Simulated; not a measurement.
# SOF₂: a spread of methods and bases, part 2 of 2

Gaussian basis; the settings change from run to run. Earlier steps stand in the parts before.

**7. wB97X-V/x2c-TZVPPall**

Set apart from the defaults: unrestricted orbitals, a point charge of 2.00 e beside it, relativity set to scalar.

in.yaml reads:

```yaml
crystal:
  periodic: [false, false, false]
  atoms:
    - {symbol: O, position_ang: [0.932398, 0.066621, -1.017848]}
    - {symbol: S, position_ang: [-0.151269, -0.426192, -0.245659]}
    - {symbol: F, position_ang: [-1.124430, 0.804198, 0.000357]}
    - {symbol: F, position_ang: [0.343312, -0.444627, 1.263140]}
basis:
  gaussian: {orbitals: x2c-TZVPPall, point_charges: [{charge: 2.00, position_ang: [4.062, 0.308, 0.518]}]}
magnetization: {spin_polarized: true, initial_magnetization: 0}
hamiltonian: {xc: {name: wB97X-V}, pseudopotentials: {relativity: scalar}}
```

Run with:

```bash
$ dft run in.yaml --threads 2 --pin off --events-out ev --progress --plain --max-ram 32768MiB --backend cpu
```

The program printed:

```text
Functional definition: wB97X-V
  name "wB97X-V"
  cite "Mardirossian & Head-Gordon, Phys. Chem. Chem. Phys. 16, 9904 (2014) doi:10.1039/C3CP54374A"
  cite "Becke, J. Chem. Phys. 107, 8554 (1997) doi:10.1063/1.475007"
  cite "Vydrov & Van Voorhis, J. Chem. Phys. 133, 244103 (2010) doi:10.1063/1.3521275"
  parameter omega = 0.3/bohr
  parameter cx = 0.167
  parameter cx1 = 0.603
  parameter cx2 = 1.194
  parameter css0 = 0.556
  parameter css1 = -0.257
  parameter cos0 = 1.219
  parameter cos1 = -1.850
  parameter b = 6.0
  parameter c = 0.01
  exchange = spin_sum(e_x_unif_sr(omega)*poly(b97_u_x, 1 - cx, cx1, cx2)) + cx*exact_x_sr(omega) + exact_x_lr(omega)
  correlation = spin_sum(e_c_pw_same_spin*poly(b97_u_same, css0, css1))
      + integral(e_c_pw_opposite_spin*poly(b97_u_opposite, cos0, cos1)) + vv10(b, c)
767 factors; their error is unknown
125 factors; integrals over basis functions are off by at most 3.9e-6 eV
mean field evaluation 1: about -18345.4655 eV, gradient 4.5e1 eV
mean field evaluation 2: about -18340.9736 eV, gradient 6.0e1 eV
mean field evaluation 4: about -18351.9688 eV, gradient 2.7e0 eV
mean field evaluation 8: about -18352.0246 eV, gradient 4.4e-2 eV
mean field -18352.02462358 eV, -674.4244654675 hartree, gradient 6.8e-5 eV, S^2 0.000000; 0 other end points of the search recorded, 0 dependent functions left out
reference -18352.02462269 eV, -674.4244654347 hartree; 21, 21 occupied and 114, 114 virtual orbitals, 767 factors
Total energy: -18352.02462269 eV, -674.4244654347 hartree
Relativity: scalar
```

Run time: 5.5 s. Hardware: 2 threads, shared host.

⟨S²⟩ 0.000.

**8. wB97X/def2-mTZVPP**

Set apart from the defaults: high accuracy, the search for lower states set to off.

in.yaml reads:

```yaml
crystal:
  periodic: [false, false, false]
  atoms:
    - {symbol: O, position_ang: [0.932398, 0.066621, -1.017848]}
    - {symbol: S, position_ang: [-0.151269, -0.426192, -0.245659]}
    - {symbol: F, position_ang: [-1.124430, 0.804198, 0.000357]}
    - {symbol: F, position_ang: [0.343312, -0.444627, 1.263140]}
basis:
  gaussian: {orbitals: def2-mTZVPP}
hamiltonian: {xc: {name: wB97X}}
accuracy: high
scf: {lower_state_search: off}
```

Launched as before.

The program printed:

```text
Functional definition: wB97X
  name "wB97X"
  cite "Chai & Head-Gordon, J. Chem. Phys. 128, 084106 (2008) doi:10.1063/1.2834918"
  cite "Becke, J. Chem. Phys. 107, 8554 (1997) doi:10.1063/1.475007"
  parameter omega = 0.3/bohr
  parameter cx = 0.157706
  parameter cx1 = 0.726479
  parameter cx2 = 1.04760
  parameter cx3 = -5.70635
  parameter cx4 = 13.2794
  parameter css1 = -4.33879
  parameter css2 = 18.2308
  parameter css3 = -31.7430
  parameter css4 = 17.2901
  parameter cos1 = 2.37031
  parameter cos2 = -11.3995
  parameter cos3 = 6.58405
  parameter cos4 = -3.78132
  # The coefficients of nought are those of the uniform gas.
  exchange = spin_sum(e_x_unif_sr(omega)*poly(b97_u_x, 1 - cx, cx1, cx2, cx3, cx4)) + cx*exact_x_sr(omega)
      + exact_x_lr(omega)
  correlation = spin_sum(e_c_pw_same_spin*poly(b97_u_same, 1, css1, css2, css3, css4))
      + integral(e_c_pw_opposite_spin*poly(b97_u_opposite, 1, cos1, cos2, cos3, cos4))
these checks for a lower state are left out or cut short: stability, starts, cluster_reference, orbital_swaps, neighbouring_geometries, increment
1850 factors; integrals over basis functions are off by at most 3.7e-9 eV
308 factors; integrals over basis functions are off by at most 1.5e-9 eV
mean field evaluation 1: about -18310.0398 eV, gradient 6.3e1 eV
mean field evaluation 2: about -18305.1227 eV, gradient 8.6e1 eV
mean field evaluation 4: about -18316.3556 eV, gradient 3.4e0 eV
mean field evaluation 8: about -18316.5162 eV, gradient 1.6e-1 eV
mean field evaluation 16: about -18316.5163 eV, gradient 3.7e-5 eV
mean field -18316.51626434 eV, -673.1195573339 hartree, gradient 2.2e-8 eV, S^2 0.000000; 0 other end points of the search recorded, 0 dependent functions left out
reference -18316.51626265 eV, -673.1195572717 hartree; 21, 21 occupied and 78, 78 virtual orbitals, 1850 factors
Total energy: -18316.51626265 eV, -673.1195572717 hartree
Checks for a lower state left out: stability, starts, cluster_reference, orbital_swaps, neighbouring_geometries, increment
```

Run time: 6.5 s. Hardware: 2 threads, shared host.

**9. PBE0-DH/aug-pcseg-2**

Set apart from the defaults: density fitting with def2-universal-jkfit, a point charge of 2.00 e beside it.

Changes to in.yaml since step 8:

```diff
@@ -8,5 +8,4 @@
 basis:
-  gaussian: {orbitals: def2-mTZVPP}
-hamiltonian: {xc: {name: wB97X}}
-accuracy: high
-scf: {lower_state_search: off}
+  gaussian: {orbitals: aug-pcseg-2, fitting: {mean_field: def2-universal-jkfit}, point_charges: [{charge: 2.00, position_ang: [5.376, -0.988, -0.170]}]}
+hamiltonian: {xc: {name: PBE0-DH}}
+output: {forces: true}
```

The command is unchanged.

The program printed:

```text
Functional definition: PBE0-DH
  name "PBE0-DH"
  cite "Brémond & Adamo, J. Chem. Phys. 135, 024106 (2011) doi:10.1063/1.3604569"
  cite "Perdew, Burke & Ernzerhof, Phys. Rev. Lett. 77, 3865 (1996) doi:10.1103/PhysRevLett.77.3865"
  parameter a = 1/2
  parameter c = 1/8
  exchange = (1 - a)*pbe_x + a*exact_x
  correlation = (1 - c)*pbe_c + c*(mp2_os + mp2_ss)
359 factors; integrals over basis functions are off by at most 8.3e-1 eV
mean field evaluation 1: about -18298.6980 eV, gradient 5.9e1 eV
mean field evaluation 2: about -18298.6994 eV, gradient 5.9e1 eV
mean field evaluation 4: about -18304.0460 eV, gradient 1.0e1 eV
mean field evaluation 8: about -18304.2087 eV, gradient 9.7e-2 eV
mean field evaluation 16: about -18304.2087 eV, gradient 1.5e-5 eV
mean field -18304.20869067 eV, -672.6672623440 hartree, gradient 4.8e-6 eV, S^2 0.000000; 0 other end points of the search recorded, 0 dependent functions left out
8 core orbitals not correlated: weight in the atoms' cores, before any rotation towards them, 1.000 or more for the frozen orbitals, at most 0.000 for the correlated occupied ones
reference -18304.20872158 eV, -672.6672634797 hartree; 13, 13 occupied and 167, 167 virtual orbitals, 359 factors
second order -30.37455940 eV of doubles, -0.00000000 eV of singles
the calculation of the forces begins
Total energy: -18308.00554150 eV, -672.8067940383 hartree
Atom 0 at     0.932398     0.066621    -1.017848 Å, force     0.768335     0.077307     0.042757 eV/Å
Atom 1 at    -0.151269    -0.426192    -0.245659 Å, force    -1.549130     0.634749     0.515800 eV/Å
Atom 2 at    -1.124430     0.804198     0.000357 Å, force     0.781874    -0.829723    -0.227183 eV/Å
Atom 3 at     0.343312    -0.444627     1.263140 Å, force     0.178060     0.020584    -0.281824 eV/Å
Dipole moment:    -0.504675    -0.217683     0.042326 e Å
```

It took 8 s on 2 threads, shared host.

Largest force 1.752 eV/Å, dipole 2.65 D.

**10. BHLYP/STO-3G**

Set apart from the defaults: charge -1, multiplicity 2, D3(BJ) dispersion, relativity set to scalar.

in.yaml reads:

```yaml
crystal:
  periodic: [false, false, false]
  atoms:
    - {symbol: O, position_ang: [0.932398, 0.066621, -1.017848]}
    - {symbol: S, position_ang: [-0.151269, -0.426192, -0.245659]}
    - {symbol: F, position_ang: [-1.124430, 0.804198, 0.000357]}
    - {symbol: F, position_ang: [0.343312, -0.444627, 1.263140]}
basis:
  gaussian: {orbitals: STO-3G}
total_charge: -1
magnetization: {spin_polarized: true, initial_magnetization: 1}
hamiltonian: {xc: {name: BHLYP}, dispersion: d3bj, pseudopotentials: {relativity: scalar}}
output: {forces: true}
```

Same command.

The program printed:

```text
Functional definition: BHLYP
  name "BHLYP"
  cite "Becke, J. Chem. Phys. 98, 1372 (1993) doi:10.1063/1.464304"
  cite "Becke, Phys. Rev. A 38, 3098 (1988) doi:10.1103/PhysRevA.38.3098"
  cite "Lee, Yang & Parr, Phys. Rev. B 37, 785 (1988) doi:10.1103/PhysRevB.37.785"
  parameter a = 0.5
  exchange = (1 - a)*b88_x + a*exact_x
  correlation = lyp_c
316 factors; integrals over basis functions are off by at most 1.7e-5 eV
mean field evaluation 1: about -18095.8429 eV, gradient 2.0e1 eV
mean field evaluation 2: about -18096.3319 eV, gradient 2.1e1 eV
mean field evaluation 4: about -18099.0994 eV, gradient 4.2e-1 eV
mean field evaluation 8: about -18099.2255 eV, gradient 7.6e-3 eV
mean field evaluation 16: about -18099.2255 eV, gradient 4.6e-5 eV
mean field -18099.22554304 eV, -665.1342706110 hartree, gradient 3.1e-5 eV, S^2 0.763282; 1 other end points of the search recorded, 0 dependent functions left out
the calculation of the forces begins
reference -18099.22560312 eV, -665.1342728191 hartree; 22, 21 occupied and 2, 3 virtual orbitals, 316 factors
Total energy: -18099.30109503 eV, -665.1370470954 hartree
Relativity: scalar
Atom 0 at     0.932398     0.066621    -1.017848 Å, force    12.679779     6.422452    -8.386339 eV/Å
Atom 1 at    -0.151269    -0.426192    -0.245659 Å, force    -9.166287   -18.291476    -7.435248 eV/Å
Atom 2 at    -1.124430     0.804198     0.000357 Å, force    -5.656033     9.252211     4.556013 eV/Å
Atom 3 at     0.343312    -0.444627     1.263140 Å, force     2.142541     2.616813    11.265575 eV/Å
Dipole moment:    -0.344277    -0.181834     0.220332 e Å
```

Wall time 0.97 s (2 threads, shared host).

Largest force 21.769 eV/Å, ⟨S²⟩ 0.763.

**11. The runs in one table**

```csv
level,charge,multiplicity,geometry,functions,energy (eV),time
PBE0/cc-pCVTZ,0,1,relaxed,188,-18308.417,3.4 s
CAM-B3LYP/x2c-TZVPPall,0,1,relaxed,135,-18354.167,13 s
B97M-V/cc-pVTZ-DK,-1,2,relaxed,124,-18347.143,13 s
PBE-QIDH/STO-3G,0,3,"relaxed, point charge",24,-18058.879,2.9 s
RPA/6-31++G**,0,1,relaxed,80,-18283.506,0.76 s
wB97X-V/x2c-TZVPPall,0,1,"relaxed, point charge",135,-18352.025,5.5 s
wB97X/def2-mTZVPP,0,1,relaxed,99,-18316.516,6.5 s
PBE0-DH/aug-pcseg-2,0,1,"relaxed, point charge",188,-18308.006,8 s
BHLYP/STO-3G,-1,2,relaxed,24,-18099.301,0.97 s
```

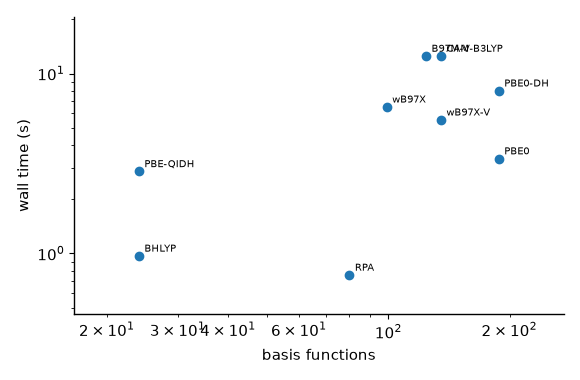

Wall time against the number of basis functions (shared host).

**12. Outcome**

What follows sums up all 2 parts.

| quantity | value |
| --- | --- |
| runs | 9 |
| quickest | RPA/6-31++G**, 0.76 s |
| slowest | CAM-B3LYP/x2c-TZVPPall, 13 s |
| spread of total energies, same state and geometry | 70.7 eV |
| dipole, same state and geometry | 1.63 to 1.78 D |

CAM-B3LYP/x2c-TZVPPall took 16 times as long as RPA/6-31++G**. The jobs differ in tasks and options as well as level. The totals spread over 71 eV; they can't be compared across methods or bases. Some of these runs are scalar-relativistic and others not, which shifts the totals of all-electron atoms past neon by eV; core potentials, where a basis has them, take the core out of the total altogether. At the PBE0-D4/def2-TZVP geometry and in the same state, runs without warnings or point charges leave forces up to 0.29 eV/Å (CAM-B3LYP/x2c-TZVPPall).
